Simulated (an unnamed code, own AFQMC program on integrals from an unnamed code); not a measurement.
# LiC− (triplet): quantum Monte Carlo beside coupled cluster at distance C1–Li2 = 3.249 Å, aug-cc-pVDZ

Aim: compute LiC− (triplet) with auxiliary-field quantum Monte Carlo on the same integrals as coupled cluster, and set the energies side by side.

The runs use the unnamed code, Gaussian basis, and an in-house AFQMC program on its integrals; all values are calculated; aug-cc-pVDZ, frozen cores.

The runs, in order: PBE (unrestricted); r2SCAN (unrestricted); PBE0 (unrestricted); B3LYP (unrestricted); wB97M-V (unrestricted); B2PLYP (unrestricted); CCSD(T) on ROHF; CCSDT(Q) on ROHF; Phaseless AFQMC, CISD trial on ROHF; CCSD(T) on UHF; CCSDT(Q) on UHF; Phaseless AFQMC, single-determinant trial on UHF.

4 further runs of the same task are left out: 4 that didn't finish.

## Step 1: The geometry

The geometry derives from a PBE0/def2-TZVPD stationary point (not a proven minimum). One bond is set to the value named and the two fragments are kept rigid.

2 atoms, charge -1, spin multiplicity 3.

Atoms are counted from 1 here; the program's logs count them from 0.

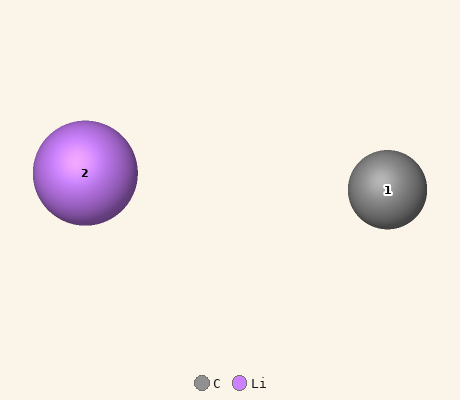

The geometry (carbon grey, lithium purple); atoms are numbered from 1 in the order of the file.

## Step 2: PBE (unrestricted)

File in.yaml:

```yaml
crystal:
  periodic: [false, false, false]
  atoms:
    - {symbol: C, position_ang: [0.000000, 0.000000, 0.000000]}
    - {symbol: Li, position_ang: [0.000000, 0.000000, 3.249000]}
basis:
  gaussian: {orbitals: aug-cc-pVDZ}
total_charge: -1
magnetization: {spin_polarized: true, initial_magnetization: 2}
hamiltonian: {xc: {name: PBE}}
output: {orbitals: {seedname: orbitals}}
```

On the command line:

```console
> dft run in.yaml --threads 1 --pin off --events-out ev --progress --plain --max-ram 1382MiB
```

Standard output:

```text
Functional definition: PBE
  name "PBE"
  cite "Perdew, Burke & Ernzerhof, Phys. Rev. Lett. 77, 3865 (1996) doi:10.1103/PhysRevLett.77.3865"
  parent pbe
  parameter kappa = 0.804
  parameter beta = 0.06672455060314922
  exchange = pbe_x(kappa = kappa, mu = beta*pi^2/3)
  correlation = pbe_c(beta = beta)
392 factors; their error is unknown
mean field evaluation 1: about -1196.8519 eV, gradient 2.8e1 eV
mean field evaluation 2: about -1183.3844 eV, gradient 6.8e1 eV
mean field evaluation 4: about -1210.0671 eV, gradient 4.6e1 eV
mean field evaluation 8: about -1219.2240 eV, gradient 3.4e1 eV
mean field evaluation 16: about -1233.9463 eV, gradient 9.7e-4 eV
mean field evaluation 32: about -1227.8453 eV, gradient 1.5e1 eV
mean field evaluation 64: about -1229.0610 eV, gradient 1.3e1 eV
mean field evaluation 96: about -1232.0559 eV, gradient 1.8e0 eV
mean field evaluation 128: about -1226.6433 eV, gradient 1.3e1 eV
mean field evaluation 160: about -1233.2179 eV, gradient 3.6e-1 eV
mean field -1233.94629009 eV, -45.3466897620 hartree, gradient 1.4e-5 eV, S^2 2.832208; 14 other end points of the search recorded, 0 dependent functions left out
reference -1233.94636283 eV, -45.3466924350 hartree; 6, 4 occupied and 40, 42 virtual orbitals, 392 factors
Total energy: -1233.94636283 eV, -45.3466924350 hartree
```

Wall time 13 s (1 thread of Arm Neoverse N1, shared host).

From the report: ⟨S²⟩ of the determinant 2.832 (pure triplet: 2.00). The determinant is far from a pure spin state, so its energy mixes those of several spin states (harmless only where they are near-degenerate, as at dissociation).

## Step 3: r2SCAN (unrestricted)

Edit in.yaml of step 2 so:

```diff
@@ -9,3 +9,2 @@
 magnetization: {spin_polarized: true, initial_magnetization: 2}
-hamiltonian: {xc: {name: PBE}}
-output: {orbitals: {seedname: orbitals}}
+hamiltonian: {xc: {name: r2SCAN}}
```

Launched as before.

Standard output, shortened:

```text
Functional definition: r2SCAN
  name "r2SCAN"
  cite "Furness, Kaplan, Ning, Perdew & Sun, J. Phys. Chem. Lett. 11, 8208 (2020) doi:10.1021/acs.jpclett.0c02405"
  cite "Furness, Kaplan, Ning, Perdew & Sun, J. Phys. Chem. Lett. 11, 9248 (2020) doi:10.1021/acs.jpclett.0c03077"
  parent r2scan
[...]
392 factors; their error is unknown
[...]
mean field -1235.37118186 eV, -45.3990535686 hartree, gradient 4.1e-5 eV, S^2 2.870736; 14 other end points of the search recorded, 0 dependent functions left out
reference -1235.37135476 eV, -45.3990599227 hartree; 6, 4 occupied and 40, 42 virtual orbitals, 392 factors
Total energy: -1235.37135476 eV, -45.3990599227 hartree
```

Run time: 30 s. Hardware: 1 thread of Arm Neoverse N1, shared host.

From the report: ⟨S²⟩ of the determinant 2.871 (pure triplet: 2.00). The determinant is far from a pure spin state, so its energy mixes those of several spin states (harmless only where they are near-degenerate, as at dissociation).

## Step 4: PBE0 (unrestricted)

Edit in.yaml of step 3 so:

```diff
@@ -9,2 +9,3 @@
 magnetization: {spin_polarized: true, initial_magnetization: 2}
-hamiltonian: {xc: {name: r2SCAN}}
+hamiltonian: {xc: {name: PBE0}}
+output: {orbitals: {seedname: orbitals}}
```

The command is unchanged.

Standard output, shortened:

```text
Functional definition: PBE0
  name "PBE0"
  cite "Adamo & Barone, J. Chem. Phys. 110, 6158 (1999) doi:10.1063/1.478522"
  cite "Perdew, Burke & Ernzerhof, Phys. Rev. Lett. 77, 3865 (1996) doi:10.1103/PhysRevLett.77.3865"
  parent pbe
[...]
392 factors; their error is unknown
[...]
mean field -1234.16529616 eV, -45.3547380866 hartree, gradient 1.1e-5 eV, S^2 2.900119; 9 other end points of the search recorded, 0 dependent functions left out
reference -1234.16533993 eV, -45.3547396952 hartree; 6, 4 occupied and 40, 42 virtual orbitals, 392 factors
Total energy: -1234.16533993 eV, -45.3547396952 hartree
```

It took 11 s on 1 thread of Arm Neoverse N1, shared host.

From the report: ⟨S²⟩ of the determinant 2.900 (pure triplet: 2.00). The determinant is far from a pure spin state, so its energy mixes those of several spin states (harmless only where they are near-degenerate, as at dissociation).

## Step 5: B3LYP (unrestricted)

Edit in.yaml of step 4 so:

```diff
@@ -9,3 +9,2 @@
 magnetization: {spin_polarized: true, initial_magnetization: 2}
-hamiltonian: {xc: {name: PBE0}}
-output: {orbitals: {seedname: orbitals}}
+hamiltonian: {xc: {name: B3LYP}}
```

Same command.

Standard output, shortened:

```text
Functional definition: B3LYP
  name "B3LYP"
  cite "Stephens, Devlin, Chabalowski & Frisch, J. Phys. Chem. 98, 11623 (1994) doi:10.1021/j100096a001"
  cite "Becke, Phys. Rev. A 38, 3098 (1988) doi:10.1103/PhysRevA.38.3098"
  cite "Lee, Yang & Parr, Phys. Rev. B 37, 785 (1988) doi:10.1103/PhysRevB.37.785"
  cite "Vosko, Wilk & Nusair, Can. J. Phys. 58, 1200 (1980) doi:10.1139/p80-159"
[...]
392 factors; their error is unknown
[...]
mean field -1236.24880801 eV, -45.4313057347 hartree, gradient 1.1e-5 eV, S^2 2.872861; 15 other end points of the search recorded, 0 dependent functions left out
reference -1236.24901638 eV, -45.4313133922 hartree; 6, 4 occupied and 40, 42 virtual orbitals, 392 factors
Total energy: -1236.24901638 eV, -45.4313133922 hartree
```

It took 19 s on 1 thread of Arm Neoverse N1, shared host.

From the report: ⟨S²⟩ of the determinant 2.873 (pure triplet: 2.00). The determinant is far from a pure spin state, so its energy mixes those of several spin states (harmless only where they are near-degenerate, as at dissociation).

## Step 6: wB97M-V (unrestricted)

Edit in.yaml of step 5 so:

```diff
@@ -9,2 +9,3 @@
 magnetization: {spin_polarized: true, initial_magnetization: 2}
-hamiltonian: {xc: {name: B3LYP}}
+hamiltonian: {xc: {name: wB97M-V}}
+output: {orbitals: {seedname: orbitals}}
```

The command is unchanged.

Standard output, shortened:

```text
Functional definition: wB97M-V
  name "wB97M-V"
  cite "Mardirossian & Head-Gordon, J. Chem. Phys. 144, 214110 (2016) doi:10.1063/1.4952647"
  cite "Becke, J. Chem. Phys. 107, 8554 (1997) doi:10.1063/1.475007"
  cite "Vydrov & Van Voorhis, J. Chem. Phys. 133, 244103 (2010) doi:10.1063/1.3521275"
  # Of w^i u^j: cxij and so on, Table III.
[...]
  gx(w, u) = 1 - cx + cx01*u + cx10*w
  gss(w, u) = css00 + css04*u^4 + css10*w + css20*w^2 + css43*w^4*u^3
  gos(w, u) = cos00 + cos10*w + (cos20 + cos21*u)*w^2 + (cos60 + cos61*u)*w^6
[...]
      + integral(e_c_pw_mod_opposite_spin*gos(b97_w_opposite, b97_u_opposite)) + vv10(b, c)
392 factors; their error is unknown
219 factors; integrals over basis functions are off by at most 9.1e-5 eV
[...]
mean field -1235.24923689 eV, -45.3945721738 hartree, gradient 1.0e-5 eV, S^2 2.903220; 4 other end points of the search recorded, 0 dependent functions left out
reference -1235.24917753 eV, -45.3945699923 hartree; 6, 4 occupied and 40, 42 virtual orbitals, 392 factors
Total energy: -1235.24917753 eV, -45.3945699923 hartree
```

Wall time 40 s (1 thread of Arm Neoverse N1, shared host).

From the report: ⟨S²⟩ of the determinant 2.903 (pure triplet: 2.00). The determinant is far from a pure spin state, so its energy mixes those of several spin states (harmless only where they are near-degenerate, as at dissociation).

## Step 7: B2PLYP (unrestricted)

Edit in.yaml of step 6 so:

```diff
@@ -9,3 +9,3 @@
 magnetization: {spin_polarized: true, initial_magnetization: 2}
-hamiltonian: {xc: {name: wB97M-V}}
-output: {orbitals: {seedname: orbitals}}
+hamiltonian: {xc: {name: B2PLYP}}
+correlation: {electrons: outside_noble_gas}
```

Same command.

Standard output, shortened:

```text
Functional definition: B2PLYP
  name "B2PLYP"
  cite "Grimme, J. Chem. Phys. 124, 034108 (2006) doi:10.1063/1.2148954"
  cite "Becke, Phys. Rev. A 38, 3098 (1988) doi:10.1103/PhysRevA.38.3098"
  cite "Lee, Yang & Parr, Phys. Rev. B 37, 785 (1988) doi:10.1103/PhysRevB.37.785"
[...]
438 factors; integrals over basis functions are off by at most 4.4e-4 eV
[...]
mean field -1233.67495257 eV, -45.3367182921 hartree, gradient 1.8e-6 eV, S^2 2.942425; 9 other end points of the search recorded, 0 dependent functions left out
2 core orbitals not correlated: weight in the atoms' cores, before any rotation towards them, 1.000 or more for the frozen orbitals, at most 0.000 for the correlated occupied ones
reference -1233.67507614 eV, -45.3367228332 hartree; 4, 2 occupied and 40, 42 virtual orbitals, 438 factors
second order -2.85860259 eV of doubles, -0.00000000 eV of singles
Total energy: -1234.44689884 eV, -45.3650867943 hartree
```

Wall time 19 s (1 thread of Arm Neoverse N1, shared host).

From the report: ⟨S²⟩ of the determinant 2.942 (pure triplet: 2.00). The determinant is far from a pure spin state, so its energy mixes those of several spin states (harmless only where they are near-degenerate, as at dissociation).

## Step 8: CCSD(T) on ROHF

File in.yaml:

```yaml
crystal:
  periodic: [false, false, false]
  atoms:
    - {symbol: C, position_ang: [0.000000, 0.000000, 0.000000]}
    - {symbol: Li, position_ang: [0.000000, 0.000000, 3.249000]}
basis:
  gaussian: {orbitals: aug-cc-pVDZ}
total_charge: -1
magnetization: {spin_polarized: false, initial_magnetization: 2}
correlation: {method: ccsd_t, electrons: outside_noble_gas, hamiltonian_folder: ham}
```

Same command.

Standard output, shortened:

```text
Functional definition: HF
  name "HF"
  cite "Fock, Z. Phys. 61, 126 (1930) doi:10.1007/BF01340294"
  parent pbe
[...]
438 factors; integrals over basis functions are off by at most 4.4e-4 eV
[...]
mean field -1227.65702115 eV, -45.1155633913 hartree, gradient 3.7e-6 eV, S^2 2.000000; 11 other end points of the search recorded, 0 dependent functions left out
[...]
determinant -1227.65702115 eV, -45.1155633913 hartree, with singles and doubles -1231.46492775 eV, -45.2555013780 hartree
determinant -1227.08111341 eV, -45.0943991725 hartree, with singles and doubles -1230.54592613 eV, -45.2217286914 hartree
determinant -1226.47256759 eV, -45.0720355260 hartree, with singles and doubles -1229.90202753 eV, -45.1980658543 hartree
determinant -1225.19911147 eV, -45.0252368767 hartree, with singles and doubles -1228.60429894 eV, -45.1503752083 hartree
[...]
determinant -1226.36916513 eV, -45.0682355555 hartree, with singles and doubles -1231.36470680 eV, -45.2518183258 hartree
determinant -1226.36916513 eV, -45.0682355555 hartree, with singles and doubles -1231.82939570 eV, -45.2688953281 hartree
determinant -1227.65702115 eV, -45.1155633913 hartree, with singles and doubles -1231.82192270 eV, -45.2686207005 hartree
unrestricted determinant -1229.13855465 eV, -45.1700087434 hartree, S^2 2.9833
2 core orbitals not correlated: weight in the atoms' cores, before any rotation towards them, 1.000 or more for the frozen orbitals, at most 0.000 for the correlated occupied ones
reference -1227.65702115 eV, -45.1155633913 hartree; 4, 2 occupied and 40, 42 virtual orbitals, 438 factors
second order -2.40177104 eV of doubles, -0.09878072 eV of singles
cycle   1  -4.16489694 eV  change    4.6e-6 eV  update   5.4e-6
[...]
cycle   4  -4.16489239 eV  change    1.2e-6 eV  update   1.8e-6
perturbative correction -0.13127822 eV, -0.0048243857 hartree
Total energy: -1231.95319176 eV, -45.2734447494 hartree
```

Run time: 12 s. Hardware: 1 thread of Arm Neoverse N1, shared host.

From the report: correlation -4.2962 eV; T1 0.369; largest double amplitude 0.09.

This run also writes the integrals to the folder ham.

## Step 9: CCSDT(Q) on ROHF

Edit in.yaml of step 8 so:

```diff
@@ -9,2 +9,2 @@
 magnetization: {spin_polarized: false, initial_magnetization: 2}
-correlation: {method: ccsd_t, electrons: outside_noble_gas, hamiltonian_folder: ham}
+correlation: {method: ccsdt_q, electrons: outside_noble_gas}
```

Same command.

Standard output, shortened:

```text
Functional definition: HF
  name "HF"
  cite "Fock, Z. Phys. 61, 126 (1930) doi:10.1007/BF01340294"
  parent pbe
[...]
739 factors; integrals over basis functions are off by at most 1.9e-7 eV
[...]
mean field -1227.65702084 eV, -45.1155633802 hartree, gradient 4.5e-6 eV, S^2 2.000000; 11 other end points of the search recorded, 0 dependent functions left out
[...]
determinant -1227.65702084 eV, -45.1155633802 hartree, with singles and doubles -1231.46405670 eV, -45.2554693676 hartree
determinant -1227.08111851 eV, -45.0943993599 hartree, with singles and doubles -1230.54599899 eV, -45.2217313690 hartree
determinant -1226.47257029 eV, -45.0720356252 hartree, with singles and doubles -1229.90244154 eV, -45.1980810686 hartree
determinant -1225.28587639 eV, -45.0284254286 hartree, with singles and doubles -1228.78259195 eV, -45.1569273554 hartree
[...]
determinant -1226.36916543 eV, -45.0682355665 hartree, with singles and doubles -1231.36482607 eV, -45.2518227092 hartree
determinant -1226.36916543 eV, -45.0682355665 hartree, with singles and doubles -1231.82939886 eV, -45.2688954440 hartree
determinant -1227.65702084 eV, -45.1155633802 hartree, with singles and doubles -1231.82192560 eV, -45.2686208071 hartree
unrestricted determinant -1229.13855805 eV, -45.1700088683 hartree, S^2 2.9833
2 core orbitals not correlated: weight in the atoms' cores, before any rotation towards them, 1.000 or more for the frozen orbitals, at most 0.000 for the correlated occupied ones
reference -1227.65702084 eV, -45.1155633802 hartree; 4, 2 occupied and 40, 42 virtual orbitals, 739 factors
second order -2.40178959 eV of doubles, -0.09878073 eV of singles
cycle   1  -3.00410316 eV  change   -5.0e-1 eV  update   2.0e-1
[...]
cycle  11  -4.34415735 eV  change    2.7e-7 eV  update   3.9e-7
perturbative correction -0.03283839 eV, -0.0012067884 hartree
Total energy: -1232.03401658 eV, -45.2764150066 hartree
```

It took 88 s on 1 thread of Arm Neoverse N1, shared host; peak memory 0.31 GiB.

From the report: correlation -4.3770 eV; T1 0.310; largest double amplitude 0.26.

## Step 10: Phaseless AFQMC, CISD trial on ROHF

It reads the integrals that the CCSD(T) run on this determinant wrote.

On the command line:

```console
> afqmc ham --method phaseless --trial cisd --walkers 60 --populations 1 --least-time 40 --time-step 0.005 --steps-per-block 50 --equilibration-blocks 40 --max-blocks 300 --target-error 0.00058 --factor-cut 1e-05 --start spin_pure --seed 5396 --release-times 0.24,0.51,0.99,1.62,2.4 --release-step 0.03 --release-every 4 --taylor-order 6
```

Standard output:

```text
orbitals 44  electrons 4 2  factors 309 of 438
reference energy -45.11556339 Eh
CCSD correlation -0.15305714 Eh in 28 cycles, weight of the determinant in the CISD state 0.2965
energy of the start -45.268620 Eh
 block  time / (1/Eh)  mean weight  energy / Eh
     1     0.250  1.0002  -45.267293
     2     0.500  1.0005  -45.266784
     3     0.750  0.9998  -45.266483
     4     1.000  0.9988  -45.266675
     5     1.250  0.9992  -45.267838
     6     1.500  1.0002  -45.268388
     7     1.750  1.0000  -45.267887
     8     2.000  0.9994  -45.269314
     9     2.250  1.0003  -45.270102
    10     2.500  0.9991  -45.268608
    17     4.250  1.0001  -45.267691
    25     6.250  0.9999  -45.264683
    33     8.250  0.9998  -45.284169
    41    10.250  1.0002  -45.274221
    49    12.250  0.9984  -45.274344
    57    14.250  0.9997  -45.281779
    65    16.250  0.9984  -45.267314
    73    18.250  1.0020  -45.270156
    81    20.250  0.9992  -45.292986
    89    22.250  1.0004  -45.278952
    97    24.250  0.9998  -45.272558
   105    26.250  1.0009  -45.273681
   113    28.250  1.0014  -45.269140
   121    30.250  1.0011  -45.274847
   129    32.250  1.0014  -45.273169
   137    34.250  0.9990  -45.264561
   145    36.250  0.9984  -45.251170
   153    38.250  0.9997  -45.293399
   161    40.250  0.9997  -45.273257
   169    42.250  1.0007  -45.276030
   177    44.250  1.0009  -45.273291
   185    46.250  1.0021  -45.268183
   193    48.250  1.0002  -45.278708
   201    50.250  1.0003  -45.272358
   209    52.250  0.9983  -45.271084
   217    54.250  0.9994  -45.261771
   225    56.250  0.9993  -45.262900
   233    58.250  1.0013  -45.262568
   241    60.250  0.9986  -45.274595
   249    62.250  1.0033  -45.275059
   257    64.250  1.0008  -45.293519
   265    66.250  0.9995  -45.268858
   273    68.250  0.9996  -45.265221
   281    70.250  0.9998  -45.302607
   289    72.250  0.9991  -45.262359
   297    74.250  1.0016  -45.263787
   305    76.250  1.0005  -45.270218
   313    78.250  1.0008  -45.264842
   321    80.250  0.9987  -45.271717
   329    82.250  0.9991  -45.269979
   337    84.250  1.0002  -45.269531
blocks merged  error / Eh  count
     1  0.000471  300
     2  0.000584  150
     4  0.000726  75
     8  0.000928  37
    16  0.000970  18
    32  0.000915  9
released: time / (1/Eh)  energy / Eh  error  mean overlap
  0.24  -45.272092  0.001093  0.9988
  0.51  -45.273067  0.001354  0.9909
  0.99  -45.273682  0.000914  0.9841
  1.62  -45.275139  0.001037  1.0013
  2.40  -45.277384  0.001685  0.9909
energy -45.272112 +/- 0.000970 Eh
```

Energy -1231.9169 ± 0.0264 eV. Caveats: constraint bias not in the error; error above the target.

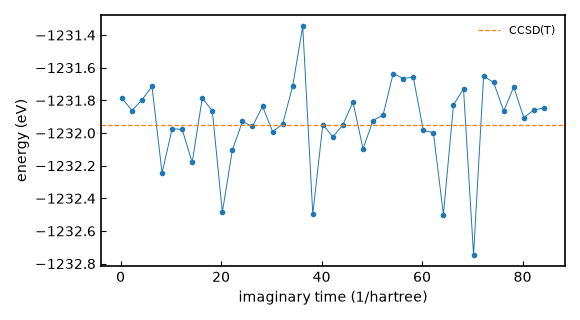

Block energies along the walk.

## Step 11: CCSD(T) on UHF

File in.yaml:

```yaml
crystal:
  periodic: [false, false, false]
  atoms:
    - {symbol: C, position_ang: [0.000000, 0.000000, 0.000000]}
    - {symbol: Li, position_ang: [0.000000, 0.000000, 3.249000]}
basis:
  gaussian: {orbitals: aug-cc-pVDZ}
total_charge: -1
magnetization: {spin_polarized: true, initial_magnetization: 2}
correlation: {method: ccsd_t, electrons: outside_noble_gas, hamiltonian_folder: ham}
```

On the command line:

```console
> dft run in.yaml --threads 1 --pin off --events-out ev --progress --plain --max-ram 1382MiB
```

Standard output, shortened:

```text
Functional definition: HF
  name "HF"
  cite "Fock, Z. Phys. 61, 126 (1930) doi:10.1007/BF01340294"
  parent pbe
[...]
438 factors; integrals over basis functions are off by at most 4.4e-4 eV
[...]
mean field -1229.13855465 eV, -45.1700087434 hartree, gradient 2.4e-6 eV, S^2 2.983318; 24 other end points of the search recorded, 0 dependent functions left out
determinant -1229.13855465 eV, -45.1700087434 hartree, with singles and doubles -1231.87467077 eV, -45.2705591562 hartree
determinant -1228.28631689 eV, -45.1386895832 hartree, with singles and doubles -1231.11825910 eV, -45.2427615401 hartree
determinant -1228.14912466 eV, -45.1336478620 hartree, with singles and doubles -1230.96160018 eV, -45.2370044310 hartree
determinant -1227.67529280 eV, -45.1162348621 hartree, with singles and doubles -1230.46147521 eV, -45.2186251773 hartree
[...]
determinant -1227.67529280 eV, -45.1162348621 hartree, with singles and doubles -1230.46146298 eV, -45.2186247279 hartree
determinant -1227.64032918 eV, -45.1149499729 hartree, with singles and doubles -1230.59016285 eV, -45.2233543606 hartree
determinant -1227.61421373 eV, -45.1139902478 hartree, with singles and doubles -1230.42227802 eV, -45.2171847071 hartree
determinant -1227.78042218 eV, -45.1200982956 hartree, with singles and doubles -1231.25879900 eV, -45.2479262861 hartree
2 core orbitals not correlated: weight in the atoms' cores, before any rotation towards them, 1.000 or more for the frozen orbitals, at most 0.000 for the correlated occupied ones
reference -1229.13855465 eV, -45.1700087434 hartree; 4, 2 occupied and 40, 42 virtual orbitals, 438 factors
second order -2.20862798 eV of doubles, -0.00000000 eV of singles
cycle   1  -2.74807315 eV  change   -6.6e-4 eV  update   2.2e-3
[...]
cycle  15  -2.74945890 eV  change    2.0e-6 eV  update   5.5e-6
perturbative correction -0.09376285 eV, -0.0034457211 hartree
Total energy: -1231.98177640 eV, -45.2744952154 hartree
```

It took 17 s on 1 thread of Arm Neoverse N1, shared host.

From the report: ⟨S²⟩ of the determinant 2.983 (pure triplet: 2.00); correlation -2.8432 eV; T1 0.029; largest double amplitude 0.03. The determinant is far from a pure spin state, so its energy mixes those of several spin states (harmless only where they are near-degenerate, as at dissociation).

This run also writes the integrals to the folder ham.

[end of part 1 of 2]
